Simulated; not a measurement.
# CH2BClS2: a short trajectory

What does CH2BClS2 do in its first 20 fs with a Langevin thermostat, with the temperature set to 300 K?

Program: an electronic-structure code, Gaussian basis. Level of theory: revPBE/6-31G*. These are calculated values, not measurements.

## 1. Structure used throughout

The geometry comes from an earlier relaxation with PBE0-D4/def2-TZVP; it is a stationary point, not always the lowest conformer.

7 atoms, charge 0, spin multiplicity 1.

Atoms are counted from 1 here; the program's logs count them from 0.

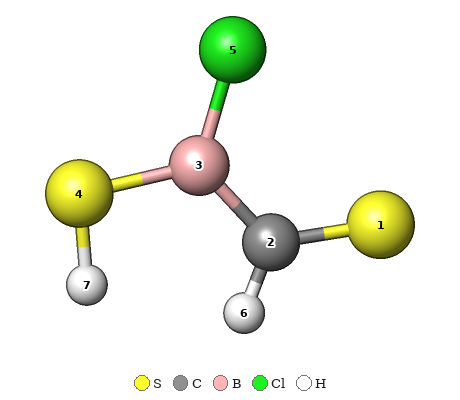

The geometry (sulfur yellow, carbon grey, boron pink, chlorine green, hydrogen white); atoms are numbered from 1 in the order of the file.

## 2. Dynamics

Input file in.yaml:

```yaml
crystal:
  periodic: [false, false, false]
  atoms:
    - {symbol: S, position_ang: [-1.796899, 1.557696, 0.563885]}
    - {symbol: C, position_ang: [-0.661626, 0.415866, 0.564880]}
    - {symbol: B, position_ang: [0.245686, 0.052966, -0.660724]}
    - {symbol: S, position_ang: [1.460076, -1.251038, -0.548770]}
    - {symbol: Cl, position_ang: [0.112241, 0.897533, -2.179131]}
    - {symbol: H, position_ang: [-0.505536, -0.156401, 1.484772]}
    - {symbol: H, position_ang: [1.207257, -1.584523, 0.729388]}
basis:
  gaussian: {orbitals: "6-31G*"}
hamiltonian: {xc: {name: revPBE}}
md: {timestep: 1 fs, n_steps: 20, ensemble: nvt_langevin, temperature: 300, initial_velocities: maxwell_boltzmann, friction: 0.01, seed: 233}
```

Launch:

```console
dft run in.yaml --threads 2 --pin off --events-out ev --progress --plain --max-ram 4352MiB
```

The program printed:

```text
Functional definition: revPBE
  name "revPBE"
  cite "Zhang & Yang, Phys. Rev. Lett. 80, 890 (1998) doi:10.1103/PhysRevLett.80.890"
  cite "Perdew, Burke & Ernzerhof, Phys. Rev. Lett. 77, 3865 (1996) doi:10.1103/PhysRevLett.77.3865"
  parameter kappa = 1.245
  parameter beta = 0.06672455060314922
  exchange = pbe_x(kappa = kappa, mu = beta*pi^2/3)
  correlation = pbe_c(beta = beta)
1039 factors; their error is unknown
mean field evaluation 1: about -35927.9339 eV, gradient 4.1e1 eV
mean field evaluation 2: about -35911.9582 eV, gradient 7.9e1 eV
mean field evaluation 4: about -35932.2275 eV, gradient 4.6e0 eV
mean field evaluation 8: about -35932.2992 eV, gradient 2.0e-1 eV
mean field evaluation 16: about -35932.2351 eV, gradient 2.0e-4 eV
mean field -35932.23511547 eV, -1320.4852847499 hartree, gradient 6.8e-5 eV, S^2 0.000000; 0 other end points of the search recorded, 0 dependent functions left out
the calculation of the forces begins
reference -35932.23515485 eV, -1320.4852861968 hartree; 31, 31 occupied and 60, 60 virtual orbitals, 1039 factors
md step     0: t =     0.00 fs  T =   257.1 K  F+E_penalty+E_count = -35932.23511547 eV  E_kin = 0.232668 eV  (28 SCF iters)
these checks for a lower state are left out or cut short: starts, cluster_reference, orbital_swaps, neighbouring_geometries, increment
1039 factors; their error is unknown
mean field -35932.22667809 eV, -1320.4849746820 hartree, gradient 1.5e-5 eV, S^2 0.000000; 0 other end points of the search recorded, 0 dependent functions left out
the calculation of the forces begins
reference -35932.22671749 eV, -1320.4849761297 hartree; 31, 31 occupied and 60, 60 virtual orbitals, 1039 factors
md step     1: t =     1.00 fs  T =   258.1 K  F+E_penalty+E_count = -35932.22667809 eV  E_kin = 0.233537 eV  (32 SCF iters)
these checks for a lower state are left out or cut short: starts, cluster_reference, orbital_swaps, neighbouring_geometries, increment
1039 factors; their error is unknown
mean field evaluation 32: about -35932.2180 eV, gradient 1.5e-5 eV
mean field -35932.21804350 eV, -1320.4846573665 hartree, gradient 1.5e-5 eV, S^2 0.000000; 0 other end points of the search recorded, 0 dependent functions left out
the calculation of the forces begins
reference -35932.21808293 eV, -1320.4846588155 hartree; 31, 31 occupied and 60, 60 virtual orbitals, 1039 factors
md step     2: t =     2.00 fs  T =   240.4 K  F+E_penalty+E_count = -35932.21804350 eV  E_kin = 0.217544 eV  (32 SCF iters)
these checks for a lower state are left out or cut short: starts, cluster_reference, orbital_swaps, neighbouring_geometries, increment
1039 factors; their error is unknown
mean field -35932.21711530 eV, -1320.4846232558 hartree, gradient 1.5e-5 eV, S^2 0.000000; 0 other end points of the search recorded, 0 dependent functions left out
the calculation of the forces begins
reference -35932.21715477 eV, -1320.4846247063 hartree; 31, 31 occupied and 60, 60 virtual orbitals, 1039 factors
md step     3: t =     3.00 fs  T =   231.1 K  F+E_penalty+E_count = -35932.21711530 eV  E_kin = 0.209117 eV  (32 SCF iters)
these checks for a lower state are left out or cut short: starts, cluster_reference, orbital_swaps, neighbouring_geometries, increment
1039 factors; their error is unknown
mean field -35932.21820761 eV, -1320.4846633974 hartree, gradient 1.5e-5 eV, S^2 0.000000; 0 other end points of the search recorded, 0 dependent functions left out
the calculation of the forces begins
reference -35932.21824711 eV, -1320.4846648492 hartree; 31, 31 occupied and 60, 60 virtual orbitals, 1039 factors
md step     4: t =     4.00 fs  T =   220.0 K  F+E_penalty+E_count = -35932.21820761 eV  E_kin = 0.199020 eV  (32 SCF iters)
these checks for a lower state are left out or cut short: starts, cluster_reference, orbital_swaps, neighbouring_geometries, increment
1039 factors; their error is unknown
mean field -35932.22099225 eV, -1320.4847657310 hartree, gradient 1.5e-5 eV, S^2 0.000000; 0 other end points of the search recorded, 0 dependent functions left out
the calculation of the forces begins
reference -35932.22103177 eV, -1320.4847671834 hartree; 31, 31 occupied and 60, 60 virtual orbitals, 1039 factors
md step     5: t =     5.00 fs  T =   240.0 K  F+E_penalty+E_count = -35932.22099225 eV  E_kin = 0.217184 eV  (32 SCF iters)
these checks for a lower state are left out or cut short: starts, cluster_reference, orbital_swaps, neighbouring_geometries, increment
1039 factors; their error is unknown
mean field -35932.22313232 eV, -1320.4848443772 hartree, gradient 1.5e-5 eV, S^2 0.000000; 0 other end points of the search recorded, 0 dependent functions left out
the calculation of the forces begins
reference -35932.22317185 eV, -1320.4848458300 hartree; 31, 31 occupied and 60, 60 virtual orbitals, 1039 factors
md step     6: t =     6.00 fs  T =   262.1 K  F+E_penalty+E_count = -35932.22313232 eV  E_kin = 0.237137 eV  (32 SCF iters)
these checks for a lower state are left out or cut short: starts, cluster_reference, orbital_swaps, neighbouring_geometries, increment
1039 factors; their error is unknown
mean field evaluation 64: about -35932.2227 eV, gradient 2.5e-1 eV
mean field -35932.22280678 eV, -1320.4848324137 hartree, gradient 1.5e-5 eV, S^2 0.000000; 0 other end points of the search recorded, 0 dependent functions left out
the calculation of the forces begins
reference -35932.22284630 eV, -1320.4848338662 hartree; 31, 31 occupied and 60, 60 virtual orbitals, 1039 factors
md step     7: t =     7.00 fs  T =   248.9 K  F+E_penalty+E_count = -35932.22280678 eV  E_kin = 0.225192 eV  (32 SCF iters)
these checks for a lower state are left out or cut short: starts, cluster_reference, orbital_swaps, neighbouring_geometries, increment
1039 factors; their error is unknown
mean field -35932.21585627 eV, -1320.4845769873 hartree, gradient 1.6e-5 eV, S^2 0.000000; 0 other end points of the search recorded, 0 dependent functions left out
the calculation of the forces begins
reference -35932.21589577 eV, -1320.4845784389 hartree; 31, 31 occupied and 60, 60 virtual orbitals, 1039 factors
md step     8: t =     8.00 fs  T =   249.5 K  F+E_penalty+E_count = -35932.21585627 eV  E_kin = 0.225756 eV  (33 SCF iters)
these checks for a lower state are left out or cut short: starts, cluster_reference, orbital_swaps, neighbouring_geometries, increment
1039 factors; their error is unknown
mean field -35932.20302742 eV, -1320.4841055359 hartree, gradient 1.6e-5 eV, S^2 0.000000; 0 other end points of the search recorded, 0 dependent functions left out
the calculation of the forces begins
reference -35932.20306690 eV, -1320.4841069866 hartree; 31, 31 occupied and 60, 60 virtual orbitals, 1039 factors
md step     9: t =     9.00 fs  T =   221.5 K  F+E_penalty+E_count = -35932.20302742 eV  E_kin = 0.200408 eV  (31 SCF iters)
these checks for a lower state are left out or cut short: starts, cluster_reference, orbital_swaps, neighbouring_geometries, increment
1039 factors; their error is unknown
mean field -35932.19652907 eV, -1320.4838667259 hartree, gradient 1.6e-5 eV, S^2 0.000000; 0 other end points of the search recorded, 0 dependent functions left out
the calculation of the forces begins
reference -35932.19656856 eV, -1320.4838681770 hartree; 31, 31 occupied and 60, 60 virtual orbitals, 1039 factors
md step    10: t =    10.00 fs  T =   254.9 K  F+E_penalty+E_count = -35932.19652907 eV  E_kin = 0.230620 eV  (32 SCF iters)
these checks for a lower state are left out or cut short: starts, cluster_reference, orbital_swaps, neighbouring_geometries, increment
1039 factors; their error is unknown
mean field evaluation 96: about -35932.2025 eV, gradient 1.6e-5 eV
mean field -35932.20246489 eV, -1320.4840848631 hartree, gradient 1.6e-5 eV, S^2 0.000000; 0 other end points of the search recorded, 0 dependent functions left out
the calculation of the forces begins
reference -35932.20250443 eV, -1320.4840863163 hartree; 31, 31 occupied and 60, 60 virtual orbitals, 1039 factors
md step    11: t =    11.00 fs  T =   254.6 K  F+E_penalty+E_count = -35932.20246489 eV  E_kin = 0.230326 eV  (32 SCF iters)
these checks for a lower state are left out or cut short: starts, cluster_reference, orbital_swaps, neighbouring_geometries, increment
1039 factors; their error is unknown
mean field -35932.20710362 eV, -1320.4842553332 hartree, gradient 1.6e-5 eV, S^2 0.000000; 0 other end points of the search recorded, 0 dependent functions left out
the calculation of the forces begins
reference -35932.20714327 eV, -1320.4842567902 hartree; 31, 31 occupied and 60, 60 virtual orbitals, 1039 factors
md step    12: t =    12.00 fs  T =   272.4 K  F+E_penalty+E_count = -35932.20710362 eV  E_kin = 0.246445 eV  (32 SCF iters)
these checks for a lower state are left out or cut short: starts, cluster_reference, orbital_swaps, neighbouring_geometries, increment
1039 factors; their error is unknown
mean field -35932.19068533 eV, -1320.4836519721 hartree, gradient 1.5e-5 eV, S^2 0.000000; 0 other end points of the search recorded, 0 dependent functions left out
the calculation of the forces begins
reference -35932.19072508 eV, -1320.4836534332 hartree; 31, 31 occupied and 60, 60 virtual orbitals, 1039 factors
md step    13: t =    13.00 fs  T =   253.9 K  F+E_penalty+E_count = -35932.19068533 eV  E_kin = 0.229690 eV  (32 SCF iters)
these checks for a lower state are left out or cut short: starts, cluster_reference, orbital_swaps, neighbouring_geometries, increment
1039 factors; their error is unknown
mean field -35932.15938037 eV, -1320.4825015363 hartree, gradient 1.6e-5 eV, S^2 0.000000; 0 other end points of the search recorded, 0 dependent functions left out
the calculation of the forces begins
reference -35932.15942021 eV, -1320.4825030002 hartree; 31, 31 occupied and 60, 60 virtual orbitals, 1039 factors
md step    14: t =    14.00 fs  T =   196.7 K  F+E_penalty+E_count = -35932.15938037 eV  E_kin = 0.178010 eV  (32 SCF iters)
these checks for a lower state are left out or cut short: starts, cluster_reference, orbital_swaps, neighbouring_geometries, increment
1039 factors; their error is unknown
mean field -35932.13264112 eV, -1320.4815188867 hartree, gradient 1.6e-5 eV, S^2 0.000000; 0 other end points of the search recorded, 0 dependent functions left out
the calculation of the forces begins
reference -35932.13268100 eV, -1320.4815203524 hartree; 31, 31 occupied and 60, 60 virtual orbitals, 1039 factors
md step    15: t =    15.00 fs  T =   164.2 K  F+E_penalty+E_count = -35932.13264112 eV  E_kin = 0.148613 eV  (32 SCF iters)
these checks for a lower state are left out or cut short: starts, cluster_reference, orbital_swaps, neighbouring_geometries, increment
1039 factors; their error is unknown
mean field evaluation 128: about -35932.1300 eV, gradient 9.7e-5 eV
mean field -35932.13001047 eV, -1320.4814222122 hartree, gradient 1.7e-5 eV, S^2 0.000000; 0 other end points of the search recorded, 0 dependent functions left out
the calculation of the forces begins
reference -35932.13005040 eV, -1320.4814236796 hartree; 31, 31 occupied and 60, 60 virtual orbitals, 1039 factors
md step    16: t =    16.00 fs  T =   161.9 K  F+E_penalty+E_count = -35932.13001047 eV  E_kin = 0.146520 eV  (32 SCF iters)
these checks for a lower state are left out or cut short: starts, cluster_reference, orbital_swaps, neighbouring_geometries, increment
1039 factors; their error is unknown
mean field -35932.14977536 eV, -1320.4821485584 hartree, gradient 1.6e-5 eV, S^2 0.000000; 0 other end points of the search recorded, 0 dependent functions left out
the calculation of the forces begins
reference -35932.14981531 eV, -1320.4821500266 hartree; 31, 31 occupied and 60, 60 virtual orbitals, 1039 factors
1039 factors; their error is unknown
mean field evaluation 160: about -35924.3553 eV, gradient 2.8e1 eV
mean field -35932.14977536 eV, -1320.4821485584 hartree, gradient 1.7e-5 eV, S^2 0.000000; 2 other end points of the search recorded, 0 dependent functions left out
the calculation of the forces begins
reference -35932.14981531 eV, -1320.4821500266 hartree; 31, 31 occupied and 60, 60 virtual orbitals, 1039 factors
md step    17: t =    17.00 fs  T =   181.7 K  F+E_penalty+E_count = -35932.14977536 eV  E_kin = 0.164378 eV  (42 SCF iters)
these checks for a lower state are left out or cut short: starts, cluster_reference, orbital_swaps, neighbouring_geometries, increment
1039 factors; their error is unknown
mean field -35932.16639115 eV, -1320.4827591775 hartree, gradient 1.4e-5 eV, S^2 0.000000; 0 other end points of the search recorded, 0 dependent functions left out
the calculation of the forces begins
reference -35932.16643104 eV, -1320.4827606437 hartree; 31, 31 occupied and 60, 60 virtual orbitals, 1039 factors
md step    18: t =    18.00 fs  T =   211.9 K  F+E_penalty+E_count = -35932.16639115 eV  E_kin = 0.191742 eV  (32 SCF iters)
these checks for a lower state are left out or cut short: starts, cluster_reference, orbital_swaps, neighbouring_geometries, increment
1039 factors; their error is unknown
mean field -35932.15165517 eV, -1320.4822176405 hartree, gradient 1.1e-5 eV, S^2 0.000000; 0 other end points of the search recorded, 0 dependent functions left out
the calculation of the forces begins
reference -35932.15169501 eV, -1320.4822191044 hartree; 31, 31 occupied and 60, 60 virtual orbitals, 1039 factors
md step    19: t =    19.00 fs  T =   179.7 K  F+E_penalty+E_count = -35932.15165517 eV  E_kin = 0.162568 eV  (32 SCF iters)
these checks for a lower state are left out or cut short: starts, cluster_reference, orbital_swaps, neighbouring_geometries, increment
1039 factors; their error is unknown
mean field -35932.11585288 eV, -1320.4809019303 hartree, gradient 1.1e-5 eV, S^2 0.000000; 0 other end points of the search recorded, 0 dependent functions left out
the calculation of the forces begins
reference -35932.11589271 eV, -1320.4809033943 hartree; 31, 31 occupied and 60, 60 virtual orbitals, 1039 factors
1039 factors; their error is unknown
mean field evaluation 192: about -35932.1761 eV, gradient 9.5e-1 eV
mean field -35932.11585288 eV, -1320.4809019303 hartree, gradient 1.2e-5 eV, S^2 0.000000; 2 other end points of the search recorded, 0 dependent functions left out
the calculation of the forces begins
reference -35932.11589271 eV, -1320.4809033943 hartree; 31, 31 occupied and 60, 60 virtual orbitals, 1039 factors
md step    20: t =    20.00 fs  T =   166.1 K  F+E_penalty+E_count = -35932.11585288 eV  E_kin = 0.150316 eV  (42 SCF iters)
Total energy: -35932.11589271 eV, -1320.4809033943 hartree
Atom 0 at    -1.774869     1.676602     0.618449 Å, force     0.783782    -0.953221    -0.207907 eV/Å
Atom 1 at    -0.654400     0.418752     0.538167 Å, force    -1.210764     1.714531    -1.424338 eV/Å
Atom 2 at     0.160839    -0.044412    -0.743545 Å, force     0.571080     0.411461     0.574837 eV/Å
Atom 3 at     1.508831    -1.276400    -0.554439 Å, force    -0.292010     0.112576     0.190466 eV/Å
Atom 4 at     0.089110     0.885808    -2.232239 Å, force    -0.190930    -0.202429    -0.346271 eV/Å
Atom 5 at    -0.431593    -0.027310     1.466899 Å, force     0.404514    -0.979536     1.537343 eV/Å
Atom 6 at     1.387152    -1.415185     0.807633 Å, force    -0.065673    -0.103383    -0.324128 eV/Å
Dipole moment:     0.199461    -0.328888     0.309571 e Å
```

Run time: 32 s. Hardware: 2 threads of Arm Neoverse V2, shared host.

## 3. Frames and traces

One row in 1; energies are counted from the first frame:

```
time (fs)  T (K)  potential (meV)  C2–H6 (Å)
      0.0    257              0.0      1.095
      1.0    258              8.4      1.103
      2.0    240             17.1      1.115
      3.0    231             18.0      1.127
      4.0    220             16.9      1.135
      5.0    240             14.1      1.136
      6.0    262             12.0      1.130
      7.0    249             12.3      1.117
      8.0    250             19.3      1.099
      9.0    221             32.1      1.084
     10.0    255             38.6      1.076
     11.0    255             32.7      1.082
     12.0    272             28.0      1.101
     13.0    254             44.4      1.126
     14.0    197             75.7      1.149
     15.0    164            102.5      1.161
     16.0    162            105.1      1.160
     17.0    182             85.3      1.142
     18.0    212             68.7      1.111
     19.0    180             83.5      1.078
     20.0    166            119.3      1.054
```

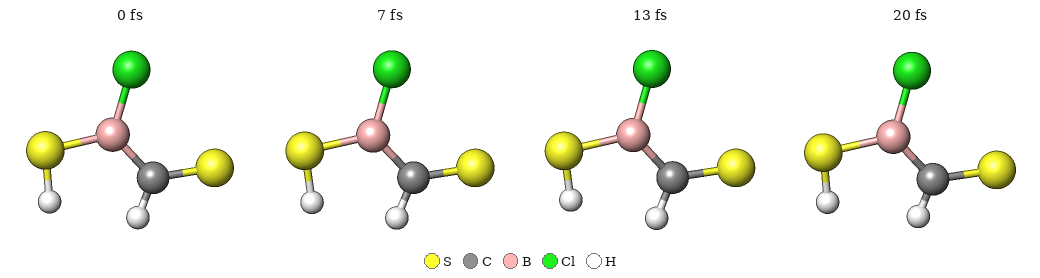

Four frames; sticks are those of the first frame.

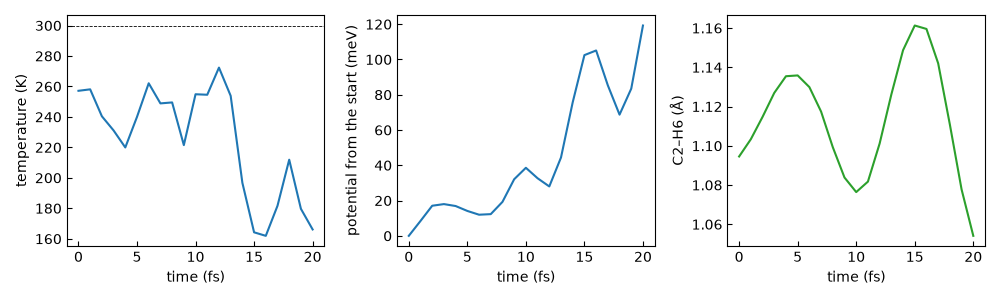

Temperature (the set value dashed), potential energy and the bond that swings most.

Positions (Å) and forces (eV/Å) at 20.0 fs:

```xyz
7

S    -1.775    1.677    0.618    0.784   -0.953   -0.208
C    -0.654    0.419    0.538   -1.211    1.715   -1.424
B     0.161   -0.044   -0.744    0.571    0.411    0.575
S     1.509   -1.276   -0.554   -0.292    0.113    0.190
Cl    0.089    0.886   -2.232   -0.191   -0.202   -0.346
H    -0.432   -0.027    1.467    0.405   -0.980    1.537
H     1.387   -1.415    0.808   -0.066   -0.103   -0.324
```

## 4. Outcome

| quantity | value |
| --- | --- |
| length | 20 steps of 1.0 fs |
| temperature, first and last frame | 257, 166 K |
| temperature, second half | mean 209 K, from 162 to 272 K |
| swing of the potential | 119 meV |
| range of C2–H6 | 1.054 to 1.161 Å |

From 257 K at the start the temperature swings between 162 and 272 K: with 7 atoms there is no steady value. The first value differs from the one set because the log counts other degrees of freedom than the draw of velocities did. C2–H6 swings most, by 0.11 Å; no bond breaks. A run of 20 fs gives no averages.
